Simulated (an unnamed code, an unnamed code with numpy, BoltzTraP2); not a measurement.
## CsLuS2: hole mobility, acoustic against temperature, fitted and tested on a withheld row

System: CsLuS2, 1 Cs, 1 Lu and 2 S in the cell, space group R-3m. Cell as run: a = 8.229, b = 8.229, c = 8.229 Å, angles 27.8, 27.8, 27.8°, 4 atoms. From the study “What limits the mobility in CsLuS2”.

Method: DFT PBEsol, scalar-relativistic, plane waves, PAW (unnamed code). Settings shared by all rows: cutoff 420 eV. The relaxation-time mobilities include in-scattering, computed again from the inputs after a first pass without it. The continuum model cannot tell whether a carrier traps itself on a few atoms, as holes do in many halides and oxides. Two models stand side by side: the polaron model dresses the carrier and counts polar modes alone, while the relaxation-time model keeps the bare mass and adds acoustic and impurity scattering, so their mobilities need not agree. Hellwarth's formula also reads low where kT is well under the phonon energy, by about 3kT/2ħω. These are closed-form models on parabolic, isotropic bands, good for trends.

Models at n = N_ionised = 1e16 cm^-3; no intervalley or optical deformation scattering.

Computed values, one withheld:

```csv
temperature (K),"hole mobility, acoustic (cm²/Vs)"
100,4750
150,2590
200,1680
300,915
400,594
500,?
700,257
```

**Question.** Fit the rows given and predict the hole mobility, acoustic at temperature = 500 K.

**Law.** Phonon-limited mobilities often follow a power of the temperature over a limited range, a straight line of ln μ against ln T. Only rows from 200 K up are used. In symbols, ln μ = c0 + c1 ln T, with hole mobility, acoustic in cm²/Vs.

**Fit.** Least squares on 4 rows: the means are 5.88617 for ln T and 6.54535 for ln μ; the sums about the means are Sxx = 0.832076 and Sxy = -1.24702. So c1 = Sxy/Sxx = -1.4987 and c0 = 6.54535 − c1 × 5.88617 = 15.367.

```csv
temperature (K),ln T,ln μ,computed,fit,computed − fit
200,5.2983,7.4265,1680,1679.8,0.2
300,5.7038,6.8189,915,914.8,0.2
400,5.9915,6.3869,594,594.4,-0.4
700,6.5511,5.5491,257,256.9,0.1
```

The exponent is c1 = -1.5, so μ goes as T^-1.5 over this range. This recovers the T^(−3/2) law that the deformation-potential formula has built in.

**Prediction.** At temperature = 500 K, ln T = 6.2146, the fit gives ln μ = 6.0532, so the law predicts 425.5 cm²/Vs. The computed value is 425 cm²/Vs, within one unit of its last digit of the prediction. The row lies between fitted rows, so this is an interpolation.

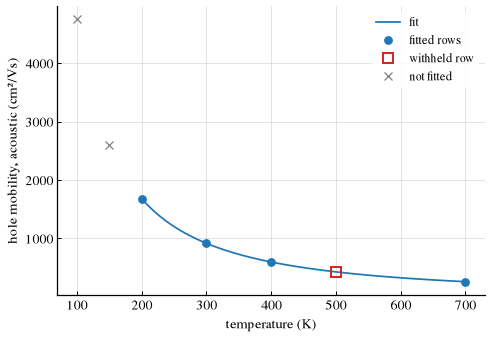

The rows, the fitted law and the withheld row.

Wall times in the study that this comes from, which may hold more runs than are used here (PBEsol, CsLuS2, 4 atoms), all on 2 threads of Intel Xeon 6975P-C (Granite Rapids), shared host:

| program | run | k-mesh | cutoff | dense mesh | runs | wall time |
| --- | --- | --- | --- | --- | --- | --- |
| unnamed code | SCF | 6×6×6 | 420 eV | – | 1 | 1.9 s |
| unnamed code | cell relaxation | 9×9×9 | 420 eV | – | 2 | 14 to 22 s each |
| unnamed code | SCF | 9×9×9 | 420 eV | – | 1 | 4.2 s |
| unnamed code | SCF, dense-mesh levels and bands, from a saved state | 9×9×9 | 420 eV | 18×18×18 | 1 | 20 s |
| unnamed code | SCF and states at listed k-points, from a saved state | 9×9×9 | 420 eV | – | 1 | 8.3 s |
| BoltzTraP2 | BoltzTraP2 interpolation and integration | – | – | 18×18×18 | 1 | 5.6 s |
| unnamed code | relaxation of atoms and states at listed k-points | 6×6×6 | 420 eV | – | 6 | 6.3 to 12 s each |
| unnamed code | DFPT phonons | 9×9×9 | 420 eV | – | 1 | 6.5 min |

[Launcher and loader lines and one remark on files are left out of these logs.]

[Logs are printed without paths, hosts, clocks, repeated set-up lines and the standing remarks that a program may print on its own settings, such as how far it seeks lower states.]

[Hosts, paths, dates, database ids (printed as entryN), source tags and the programs' standing remarks are cut or masked in the printed files.]
